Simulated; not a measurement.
## GaN: band edges, effective masses and transport

Aim: where do the bands of GaN have their extrema, how heavy are electrons and holes, and what Seebeck coefficient follows?

Program: an electronic-structure code. Level of theory: DFT LDA, scalar-relativistic, plane waves, norm-conserving pseudopotentials. Results are calculated unless marked as measured.

### Step 1. Set-up

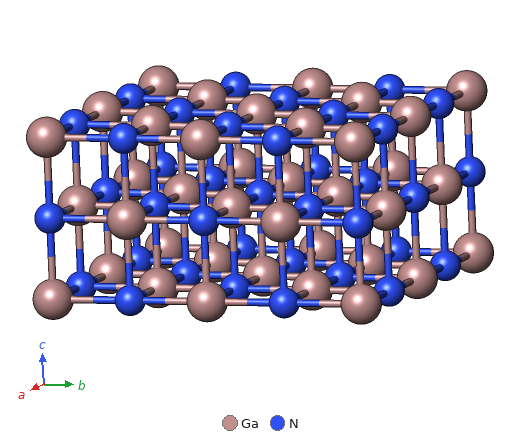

The starting structure, seen slightly off an axis (gallium pink, nitrogen blue). 2×2×1 cells are drawn. This picture shows the conventional cell, with its axes. Some periodic images of atoms are drawn too.

### Step 2. A first look on a coarse mesh

A coarse mesh with broad smearing shows cheaply whether there is a gap and how far the cell is from rest. The later settings follow from it.

Input file input.yaml:

```yaml
crystal:
  lattice:
    - [0.0, 2.135235, 2.135235]
    - [2.135235, 0.0, 2.135235]
    - [2.135235, 2.135235, 0.0]
  atoms:
    - { symbol: Ga, position: [0.0, 0.0, 0.0] }
    - { symbol: "N", position: [0.5, 0.5, 0.5] }
kpoints:
  mp_grid: { grid: [8, 8, 8] }
hamiltonian:
  xc: lda
  pseudopotentials: { kind: nc }
scf:
  occupations: { method: gaussian, width: 0.1 }
output:
  forces: true
  stress: true
  eigenvalues: true
```

Launch:

```console
$ dft run input.yaml --threads 4 --pin off --max-ram 9216MiB --backend cpu --events-out ev --progress --plain --runs-dir out
```

Numbers of over 12 decimals in the logs are rounded to 6 here.

Log:

```text
Engine: dft, x86_64-unknown-linux-gnu
Pseudopotentials: kind: nc
Pseudopotential: Ga, nc, valence charge 13, recommended cutoff 1088.45545 eV (normal), Ga.nc.paw (PseudoDojo's, or run here from an input of PseudoDojo's)
Pseudopotential: N, nc, valence charge 5, recommended cutoff 1142.878222 eV (normal), N.nc.paw (PseudoDojo's, or run here from an input of PseudoDojo's)
Functional definition: SPW92
  exchange = slater_x
  correlation = pw_c
Crystal: 2 atoms, lattice volume = 19.470 Å³
Basis set: ecut = 1142.878222 eV, 1687 PW (Γ)
Bands: 13, of which v1, the nominal top of the filled ones, is band 9 counted from 1 (8 counted from 0)
Symmetry: 48 space group operations
Space group: Fm-3m (ITA 225), of the structure as read, at distance tolerance 2.7e-5 Å
k-points: 29 of 512
Non-local potential: Ga, projectors of the file, l = 0: 2, l = 1: 2, l = 2: 2
Non-local potential: N, projectors of the file, l = 0: 2, l = 1: 2
Initial density: superposition of atomic densities (chi_scale 0.1, normalization cell, long waves kept (reshape's long-wave potential 0.00 eV rms))
Initial wavefunctions: pseudopotential atomic-orbital guess
Functional: x = slater, c = lda
SCF iter   1: F=—  HF=-2360.684850 eV  |F-HF|=—  |Δ(HF+E_count)|=         —  Δρ=8.23e-2  dr2=1.29e0  ethr=3.10e-3  ⟨swp⟩=5.2  Hψ=2068  notcnv=0
preconditioner: auto → none  [insulator: Δε(μ)=1.273 eV  Ē_g=19.019 eV  σ=0.100 eV  W_gap=1.00  n_scr=8 (ndim 8)  ℏωp=35.7 eV  f_vac=0.000  D(μ)=0.00/eV (n_scr^D=0)  ε∞_Penn≈4.5]
SCF iter   2: F=—  HF=-2360.396801 eV  |F-HF|=—  |Δ(HF+E_count)|=   2.88e-1  Δρ=4.81e-2  dr2=2.71e-1  ethr=3.10e-3  ⟨swp⟩=2.7  Hψ=826  notcnv=0
SCF iter   3: F=—  HF=-2360.326479 eV  |F-HF|=—  |Δ(HF+E_count)|=   7.03e-2  Δρ=1.56e-2  dr2=2.16e-2  ethr=1.51e-3  ⟨swp⟩=2.1  Hψ=600  notcnv=0
SCF iter   4: F=—  HF=-2360.322375 eV  |F-HF|=—  |Δ(HF+E_count)|=   4.10e-3  Δρ=2.67e-3  dr2=5.09e-4  ethr=1.20e-4  ⟨swp⟩=1.0  Hψ=425  notcnv=0
SCF iter   5: F=—  HF=-2360.322319 eV  |F-HF|=—  |Δ(HF+E_count)|=   5.62e-5  Δρ=3.01e-4  dr2=4.36e-6  ethr=2.83e-6  ⟨swp⟩=2.4  Hψ=630  notcnv=0
SCF iter   6: F=—  HF=-2360.322318 eV  |F-HF|=—  |Δ(HF+E_count)|=   9.71e-7  Δρ=7.13e-5  dr2=3.56e-7  ethr=2.42e-8  ⟨swp⟩=2.4  Hψ=623  notcnv=0
SCF iter   7: F=-2360.322318 eV  HF=-2360.322318 eV  |F-HF|=1.51e-9  |Δ(HF+E_count)|=   1.15e-7  Δρ=6.96e-6  dr2=3.20e-9  ethr=5.56e-10  ⟨swp⟩=5.1  Hψ=1743  notcnv=0
SCF 1 converged in 7 iterations: F = -2360.322318 eV  dr2 = 3.20e-9
SCF converged after 7 iterations
Free energy (F): -2360.322318 eV
Harris-Foulkes:  -2360.322318 eV  (|F-HF|=1.51e-9)
Internal energy: -2360.321865 eV  (E = F + TS)
E sigma→0 (E₀):  -2360.322091 eV
Entropy (-TS):   -0.000453 eV (-0.227 meV/atom)
Fermi energy:    13.540324 eV
--- Per-component energies (eV) ---
  E_band       = 51.099458
  E_kinetic    = 1907.502647
  E_local      = -1299.234869  (includes V_loc(G=0)·N_el)
  E_nonlocal   = -1074.395348
  E_hartree    = 488.314317
  E_xc         = -644.071731
  E_vxc        = -459.400270  (∫ρ·V_xc dr)
  E_ewald      = -1738.436881
  E_smearing   = -0.000453  (= −TS)
  E_closure    = 0.000000  (closes the sum)
  Σ components = -2360.322318   (vs F -2360.322318, Δ=0.00e0)
--- Forces (eV/Å), atoms counted from 1 ---
  atom   1  Ga     0.00000000    -0.00000000    -0.00000000
  atom   2  N      0.00000000    -0.00000000    -0.00000000
  max |Σ_I F_I| component: 2.24e-29 eV/Å
--- Stress (GPa, compression-positive) ---
      -13.862863       0.000000      -0.000000
       -0.000000     -13.862863       0.000000
       -0.000000       0.000000     -13.862863
  P = ⅓ Tr σ = -13.8629 GPa (-138.629 kbar)
--- Band table (eV; the first three rows and the last of 29) ---
  k-point 0: bands = [... 5 lower, -0.7169, 12.9207, 12.9207, 12.9207, 15.3489, 27.8545, 27.8545, 27.8545]
  k-point 1: bands = [... 5 lower, -0.7313, 11.2468, 12.9511, 12.9511, 16.6727, 24.8124, 26.4312, 26.4312]
  k-point 2: bands = [... 5 lower, -0.6960, 8.6797, 13.0445, 13.0445, 17.9930, 22.6903, 24.2877, 24.2877]
  k-point 28: bands = [... 5 lower, 2.2485, 8.2042, 8.2042, 8.7531, 18.1286, 22.8694, 23.4540, 23.4540]
```

It took 2 s on 4 threads of Intel Xeon at 2.50GHz (Skylake/Cascade Lake), shared host; peak memory 0.3 GiB.

The column dr2 measures how far the density is from self-consistency, as an energy; F and HF (Harris–Foulkes) agree once it is small.

Numbers from this step:

| Quantity | Value |
| --- | --- |
| free energy | -2360.3223 eV |
| energy at zero smearing | -2360.3221 eV |
| pressure | -13.86 GPa |
| energy per atom | -1180.1610 eV |
| volume per atom | 9.735 Å³/atom |
| VBM k | 0, 0.125, -0.25 |
| CBM k | 0, -0.5, -0.5 |
| gap on the ground-state mesh | 0.2298 eV |
| direct gap on the ground-state mesh | 2.428 eV |

The cell starts stretched (-13.9 GPa), and the mesh shows a gap of 0.23 eV.

### Step 3. Rough relaxation

The start is far from rest, so a rough relaxation on the coarse mesh comes first.

input.yaml: that of step 2 with these lines changed.

```diff
@@ -19 +19,6 @@
   eigenvalues: true
+relax:
+  adjacent_minimum: "off"
+  f_tol: 0.05
+  max_steps: 80
+  cell: { stress_tol: 0.5 }
```

Log:

```text
[...]
Crystal: 2 atoms, lattice volume = 19.470 Å³
Basis set: ecut = 1142.878222 eV, 1687 PW (Γ)
Bands: 13, of which v1, the nominal top of the filled ones, is band 9 counted from 1 (8 counted from 0)
Symmetry: 48 space group operations
[...]
k-points: 29 of 512
[...]
SCF iter   1: F=—  HF=-2360.684850 eV  |F-HF|=—  |Δ(HF+E_count)|=         —  Δρ=8.23e-2  dr2=1.29e0  ethr=3.10e-3  ⟨swp⟩=5.2  Hψ=2068  notcnv=0
[...]
SCF iter   7: F=-2360.322318 eV  HF=-2360.322318 eV  |F-HF|=1.51e-9  |Δ(HF+E_count)|=   1.15e-7  Δρ=6.96e-6  dr2=3.20e-9  ethr=5.56e-10  ⟨swp⟩=5.1  Hψ=1743  notcnv=0
SCF 1 converged in 7 iterations: F = -2360.322318 eV  dr2 = 3.20e-9
relax step   1: F+E_penalty+E_count = -2360.32231784 eV  Δ(F+E_penalty+E_count) = +0.000e0 eV  max|allowed force component| = 1.400e-29 eV/Å  Δτ_max = 0.0000 Å  P = -13.863 GPa  Ω = 19.470 Å³  (7 SCF iters, dr2 threshold 1.00e-7 eV, accepted)
Crystal: 2 atoms, lattice volume = 18.664 Å³
Basis set: ecut = 1142.878222 eV, 1639 PW (Γ)
[...]
iter 1 solved again at ethr=8.70e-5 eV; its pass at ethr=3.10e-3 eV (dr2=1.57e-2 eV) is discarded
[...]
SCF iter   5: F=-2360.371727 eV  HF=-2360.371727 eV  |F-HF|=2.75e-8  |Δ(HF+E_count)|=   1.30e-7  Δρ=2.09e-5  dr2=3.38e-8  ethr=1.11e-9  ⟨swp⟩=6.5  Hψ=1911  notcnv=0
SCF 2 converged in 5 iterations: F = -2360.371727 eV  dr2 = 3.38e-8
relax step   2: F+E_penalty+E_count = -2360.37172709 eV  Δ(F+E_penalty+E_count) = -4.941e-2 eV  max|allowed force component| = 4.460e-29 eV/Å  Δτ_max = 0.0000 Å  P = -5.343 GPa  Ω = 18.664 Å³  energy of the carried Pulay correction = +1.013e-4 eV  (5 SCF iters, dr2 threshold 2.00e-7 eV, accepted)
Crystal: 2 atoms, lattice volume = 18.192 Å³
[...]
SCF iter   5: F=-2360.378741 eV  HF=-2360.378741 eV  |F-HF|=1.70e-8  |Δ(HF+E_count)|=   5.62e-8  Δρ=1.68e-5  dr2=2.08e-8  ethr=1.11e-9  ⟨swp⟩=5.3  Hψ=1784  notcnv=0
SCF 3 converged in 5 iterations: F = -2360.378741 eV  dr2 = 2.08e-8
relax step   3: F+E_penalty+E_count = -2360.37874125 eV  Δ(F+E_penalty+E_count) = -7.014e-3 eV  max|allowed force component| = 8.217e-30 eV/Å  Δτ_max = 0.0000 Å  P = +0.770 GPa  Ω = 18.192 Å³  energy of the carried Pulay correction = +1.627e-4 eV  (5 SCF iters, dr2 threshold 2.00e-7 eV, accepted)
[...]
relax step   4: F+E_penalty+E_count = -2360.37886788 eV  Δ(F+E_penalty+E_count) = -1.266e-4 eV  max|allowed force component| = 1.216e-29 eV/Å  Δτ_max = 0.0000 Å  P = +0.003 GPa  Ω = 18.247 Å³  energy of the carried Pulay correction = +1.554e-4 eV  (4 SCF iters, dr2 threshold 2.00e-7 eV, accepted)
[...]
SCF iter   3: F=-2360.378761 eV  HF=-2360.378761 eV  |F-HF|=2.91e-10  |Δ(HF+E_count)|=   6.15e-9  Δρ=1.95e-6  dr2=3.84e-10  ethr=1.11e-11  ⟨swp⟩=5.1  Hψ=1607  notcnv=0
SCF 5 converged in 3 iterations: F = -2360.378761 eV  dr2 = 3.84e-10
relax step   5: F+E_penalty+E_count = -2360.37876069 eV  Δ(F+E_penalty+E_count) = +1.072e-4 eV  max|allowed force component| = 8.875e-30 eV/Å  Δτ_max = 0.0000 Å  P = -0.004 GPa  Ω = 18.247 Å³  stress off target by 3.97e-3 GPa  SCF on the basis re-selected at this cell (its energy is not comparable with the rows above)  (3 SCF iters)
basis re-selected at this cell: Δ(F+E_penalty+E_count) = +1.072e-4 eV, ΔP = -0.007 GPa vs the last step (what re-selecting the basis moved, of the pressure what is left beyond the Pulay correction that the steps carried, after the strain that the cell walked since its last selection, with what the two solves' SCF thresholds leave and, on support functions, any second-order correction that the steps lacked; it is no m [...]
SCF converged after 3 iterations
Free energy (F): -2360.378761 eV
[...]
Internal energy: -2360.378761 eV  (E = F + TS)
E sigma→0 (E₀):  -2360.378761 eV
Entropy (-TS):   -0.000000 eV (-0.000 meV/atom)
Fermi energy:    14.951158 eV
[...]
--- Stress (GPa, compression-positive) ---
       -0.003973      -0.000000       0.000000
        0.000000      -0.003973      -0.000000
        0.000000      -0.000000      -0.003973
  P = ⅓ Tr σ = -0.0040 GPa (-0.040 kbar)
--- Band table (eV; the first three rows and the last of 29) ---
  k-point 0: bands = [... 5 lower, 0.5101, 14.0788, 14.0788, 14.0788, 17.3280, 29.4496, 29.4496, 29.4496]
  k-point 1: bands = [... 5 lower, 0.4920, 12.4647, 14.1184, 14.1184, 18.5536, 26.4100, 28.2548, 28.2548]
  k-point 2: bands = [... 5 lower, 0.5358, 9.7923, 14.2349, 14.2349, 19.7862, 24.3967, 26.0187, 26.0187]
  k-point 28: bands = [... 5 lower, 3.5565, 9.0559, 9.0559, 9.8283, 19.8630, 24.6983, 25.0882, 25.0882]
--- Relaxed structure (4 steps of the walk, 4 accepted, 1 SCFs on fresh bases) ---
  F+E_penalty+E_count = -2360.37876069 eV   max|allowed force component| = 8.875e-30 eV/Å   (the final SCF, on the basis selected at the relaxed cell)
  cell:  # Å, volume = 18.2473 Å³
    - [0, 2.089567, 2.089567]
    - [2.089567, 0, 2.089567]
    - [2.089567, 2.089567, 0]
  atoms:
    - { symbol: Ga, position: [0, 0, 0] }
    - { symbol: N, position: [0.5, 0.5, 0.5] }
```

Elapsed: 12 s, on 4 threads; peak memory 0.32 GiB; 17 s of CPU time.

Relaxation path:

```tsv
step	energy less that of the first step (eV)	largest force component (eV/Å)	pressure (GPa)	volume (Å³)
1	0.0000	0.0000	-13.86	19.47
2	-0.0494	0.0000	-5.34	18.66
3	-0.0564	0.0000	0.77	18.19
4	-0.0565	0.0000	0.00	18.25
5*	-0.0564	0.0000	0.00	18.25
```

Relaxation steps marked * repeat the geometry before them on a plane-wave basis chosen anew for their cell, so energy and pressure can jump there.

The run keeps the 48 symmetry operations that it works with, so distortions that break them were not tested.

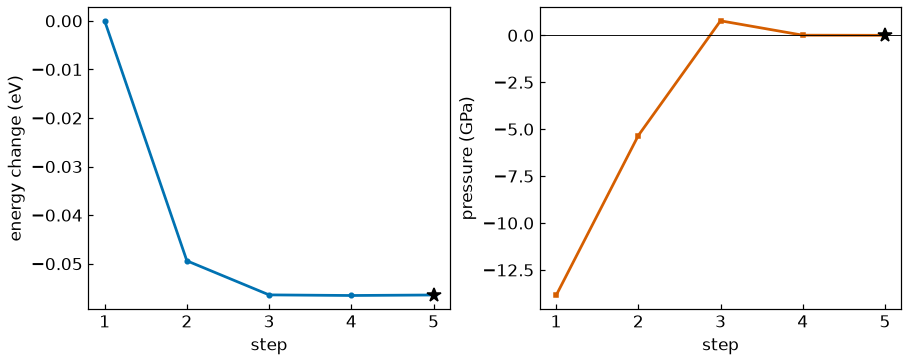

Energy and pressure along the relaxation. Stars mark steps on a basis chosen anew.

```tsv
conventional cell, symmetrised	before	after	change
a (Å)	4.270	4.179	-2.1 %
b (Å)	4.270	4.179	-2.1 %
c (Å)	4.270	4.179	-2.1 %
volume (Å³/atom)	9.74	9.12	-6.3 %
```

Final coordinates:

```
Ga N
1.0
     0.00000    2.08957    2.08957
     2.08957    0.00000    2.08957
     2.08957    2.08957    0.00000
Ga N
1 1
Direct
  0.00000 0.00000 0.00000
  0.50000 0.50000 0.50000
```

This step gave:

| Quantity | Value |
| --- | --- |
| free energy | -2360.3788 eV |
| pressure | -0.003973 GPa |
| energy per atom | -1180.1894 eV |
| volume per atom | 9.124 Å³/atom |
| gap on the ground-state mesh | 0.6384 eV |
| direct gap on the ground-state mesh | 3.249 eV |

The relaxation ends with a pressure of 0.00 GPa.

### Step 4. Relaxation

Gaps and masses hang on the geometry, which is therefore relaxed at this level first.

input.yaml, the sections that differ from step 3:

```yaml
crystal:
  lattice:
    - [0.0, 2.089566648, 2.089566648]
    - [2.089566648, 0.0, 2.089566648]
    - [2.089566648, 2.089566648, 0.0]
  atoms:
    - { symbol: Ga, position: [0.0, 0.0, 0.0] }
    - { symbol: "N", position: [0.5, 0.5, 0.5] }
kpoints:
  mp_grid: { grid: [12, 12, 12] }
scf:
  occupations: { method: gaussian, width: 0.02 }
relax:
  adjacent_minimum: "off"
  f_tol: 0.005
  max_steps: 80
  cell: { stress_tol: 0.05 }
# hamiltonian, output: as in step 3
```

Log:

```text
[...]
Crystal: 2 atoms, lattice volume = 18.247 Å³
Basis set: ecut = 1142.878222 eV, 1639 PW (Γ)
Bands: 13, of which v1, the nominal top of the filled ones, is band 9 counted from 1 (8 counted from 0)
Symmetry: 48 space group operations
[...]
k-points: 72 of 1728
[...]
k-point 71: bands = [... 5 lower, 3.5557, 9.0550, 9.0550, 9.8277, 19.8620, 24.6983, 25.0870, 25.0870]
--- Relaxed structure (1 steps of the walk, 1 accepted, 1 SCFs on fresh bases) ---
[...]
cell:  # Å, volume = 18.2473 Å³
    - [0.0, 2.089566648, 2.089566648]
    - [2.089566648, 0.0, 2.089566648]
    - [2.089566648, 2.089566648, 0.0]
  atoms:
    - { symbol: Ga, position: [0.0, 0.0, 0.0] }
    - { symbol: N, position: [0.5, 0.5, 0.5] }
[key lines of the parts left out:]
SCF converged after 4 iterations
Free energy (F): -2360.380376 eV
Fermi energy:    14.946902 eV
P = ⅓ Tr σ = 0.0336 GPa (0.336 kbar)
```

It took 7.3 s on 4 threads; peak memory 0.37 GiB.

Little changed from the start: no atom moved by 0.005 Å and no cell edge by 0.1 %.

This step gave:

| Quantity | Value |
| --- | --- |
| free energy | -2360.3804 eV |
| pressure | 0.03361 GPa |
| energy per atom | -1180.1902 eV |
| VBM k | 0, 0.1667, -0.1667 |
| gap on the ground-state mesh | 0.6169 eV |
| direct gap on the ground-state mesh | 3.250 eV |

### Step 5. Tighter thresholds

The runs that follow take small differences, which need a base closer to rest than an ordinary relaxation gives.

input.yaml, the sections that differ from step 4:

```yaml
scf:
  occupations: { method: fixed }
relax:
  adjacent_minimum: "off"
  f_tol: 0.001
  max_steps: 60
  cell: { stress_tol: 0.01 }
# crystal, kpoints, hamiltonian, output: as in step 4
```

Log:

```text
[...]
Crystal: 2 atoms, lattice volume = 18.247 Å³
Basis set: ecut = 1142.878222 eV, 1639 PW (Γ)
Bands: 13, of which v1, the nominal top of the filled ones, is band 9 counted from 1 (8 counted from 0)
Symmetry: 48 space group operations
[...]
k-points: 72 of 1728
[...]
k-point 71: bands = [... 5 lower, 3.5529, 9.0531, 9.0531, 9.8254, 19.8583, 24.6944, 25.0836, 25.0836]
--- Relaxed structure (3 steps of the walk, 3 accepted, 1 SCFs on fresh bases) ---
[...]
cell:  # Å, volume = 18.2497 Å³
    - [0, 2.089660, 2.089660]
    - [2.089660, 0, 2.089660]
    - [2.089660, 2.089660, 0]
  atoms:
    - { symbol: Ga, position: [0, 0, 0] }
    - { symbol: N, position: [0.500000, 0.500000, 0.500000] }
[key lines of the parts left out:]
SCF converged after 5 iterations
Free energy (F): -2360.380376 eV
Fermi energy:    14.635405 eV
P = ⅓ Tr σ = 0.0004 GPa (0.004 kbar)
```

Run time: 16 s. Hardware: 4 threads; peak memory 0.38 GiB; 28 s of CPU time.

Little changed from the start: no atom moved by 0.005 Å and no cell edge by 0.1 %.

Numbers from this step:

```
pressure                            : 4.06e-4 GPa
volume per atom                     : 9.125 Å³/atom
gap on the ground-state mesh        : 0.6160 eV
direct gap on the ground-state mesh : 3.248 eV
```

### Step 6. Band mesh and path

A mesh of 20×20×20 points at fixed density shows where the extrema lie and feeds the interpolation.

Input file input.yaml:

```yaml
crystal:
  lattice:
    - [0.0, 2.0896595198, 2.0896595198]
    - [2.0896595198, 0.0, 2.0896595198]
    - [2.0896595198, 2.0896595198, 0.0]
  atoms:
    - { symbol: Ga, position: [0.0, 0.0, 0.0] }
    - { symbol: "N", position: [0.5, 0.5, 0.5] }
kpoints:
  mp_grid: { grid: [12, 12, 12] }
  band_path:
    path:
      - [[0.0, 0.0, 0.0], [0.5, 0.0, 0.5], [0.625, 0.25, 0.625]]
      - [[0.375, 0.375, 0.75], [0.0, 0.0, 0.0], [0.5, 0.5, 0.5], [0.5, 0.25, 0.75], [0.5, 0.0, 0.5]]
    npoints: 8
hamiltonian:
  xc: lda
  pseudopotentials: { kind: nc }
scf:
  occupations: { method: gaussian, width: 0.01 }
  n_extra_bands: 8
output:
  eigenvalues: true
  boltztrap: { nscf_kmesh: [20, 20, 20] }
checkpoint:
  read: start.run
  write: ck
  compress: false
  write_wavefunctions: false
  write_every: 100000
```

Log:

```text
[...]
Crystal: 2 atoms, lattice volume = 18.250 Å³
Basis set: ecut = 1142.878222 eV, 1639 PW (Γ)
Bands: 17, of which v1, the nominal top of the filled ones, is band 9 counted from 1 (8 counted from 0)
Symmetry: 48 space group operations
[...]
k-points: 72 of 1728
[...]
SCF iter   2: F=-2360.380376 eV  HF=-2360.380376 eV  |F-HF|=2.27e-11  |Δ(HF+E_count)|=   1.79e-8  Δρ=4.53e-7  dr2=2.73e-11  ethr=1.00e-12  ⟨swp⟩=5.3  Hψ=4299  notcnv=0
SCF 1 converged in 2 iterations: F = -2360.380376 eV  dr2 = 2.73e-11
NSCF: frozen V_eff on 50 k-points
[...]
SCF converged after 2 iterations
Free energy (F): -2360.380376 eV
[...]
Internal energy: -2360.380376 eV  (E = F + TS)
E sigma→0 (E₀):  -2360.380376 eV
Fermi energy:    14.943534 eV
[...]
--- Band table (eV; the first three rows and the last of 72) ---
  k-point 0: bands = [... 5 lower, 0.5087, 14.0743, 14.0743, 14.0743, 17.3227, 29.4463, 29.4463, 29.4463, ... 4 higher]
  k-point 1: bands = [... 5 lower, 0.4979, 13.2371, 14.0918, 14.0918, 17.9925, 27.4512, 28.9110, 28.9110, ... 4 higher]
  k-point 2: bands = [... 5 lower, 0.4937, 11.5981, 14.1448, 14.1448, 19.0772, 25.5261, 27.4944, 27.4944, ... 4 higher]
  k-point 71: bands = [... 5 lower, 3.5529, 9.0531, 9.0531, 9.8254, 19.8583, 24.6944, 25.0836, 25.0836, ... 4 higher]
```

It took 11 s on 4 threads; peak memory 0.4 GiB.

The electronic bands at the labelled points (eV, zero at the Fermi level of the run; v1 is the highest filled band, c1 the lowest empty one):

```tsv
point	v3	v2	v1	c1
Γ	-0.87	-0.87	-0.87	2.38
X	-7.74	-3.51	-3.51	0.31
U	-6.73	-6.27	-2.54	2.92
jump to K	-6.73	-6.27	-2.54	2.92
Γ	-0.87	-0.87	-0.87	2.38
L	-8.85	-0.48	-0.48	4.54
W	-5.89	-5.89	-5.12	4.92
X	-7.74	-3.51	-3.51	0.31
```

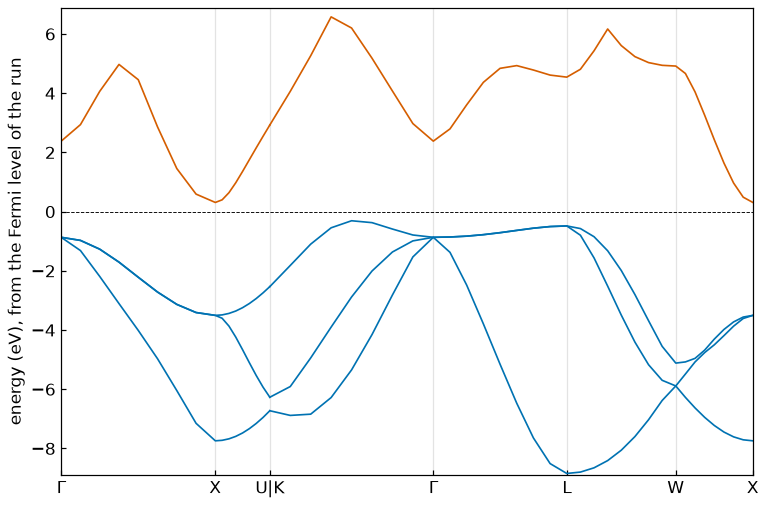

Electronic bands along the path; lines of filled and empty bands in two colours.

The path shows an indirect gap of 0.62 eV (valence top between K and Γ, conduction bottom at X). The least direct gap is 3.25 eV.

[end of part 1 of 2]

[Launcher and loader lines and one remark on files are left out of these logs.]

[Logs are printed without paths, hosts, clocks, repeated set-up lines and the standing remarks that a program may print on its own settings, such as how far it seeks lower states.]

[Hosts, paths, dates, database ids (printed as entryN), source tags and the programs' standing remarks are cut or masked in the printed files.]
